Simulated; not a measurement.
# Electron bands of ScIn₃, by element

ScIn₃ in the cubic space group Pm3̄m, with a = 4.460 Å. An r²SCAN calculation by the program (a plane-wave cutoff of 500 eV and 8 × 8 × 8 k-points). The size of the dots shows how much of each state lies on each element, as shares of the weight projected on atoms.

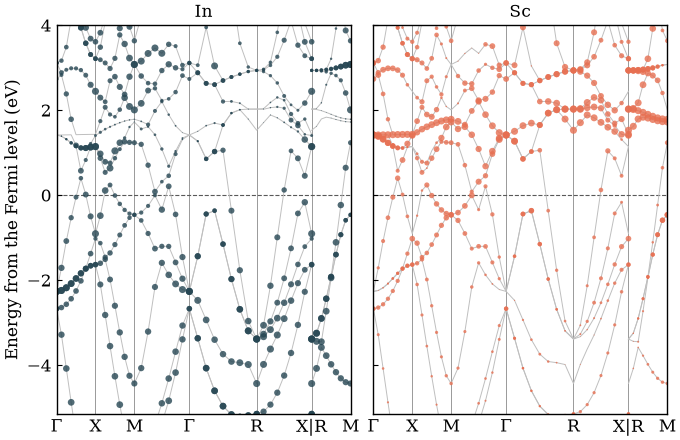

Within 0.3 eV of the Fermi level the states on these lines have 58 % of their weight on In and 42 % on Sc. No spin–orbit coupling is included, which for In changes the bands noticeably.

The run (SCF, states at listed k-points, bands and DOS, r2SCAN, ScIn3, 4 atoms, k-mesh 8×8×8, cutoff 500 eV, dense mesh 12×12×12) took 8.6 s on 4 threads of Intel Xeon Platinum 8488C (Sapphire Rapids), shared host.
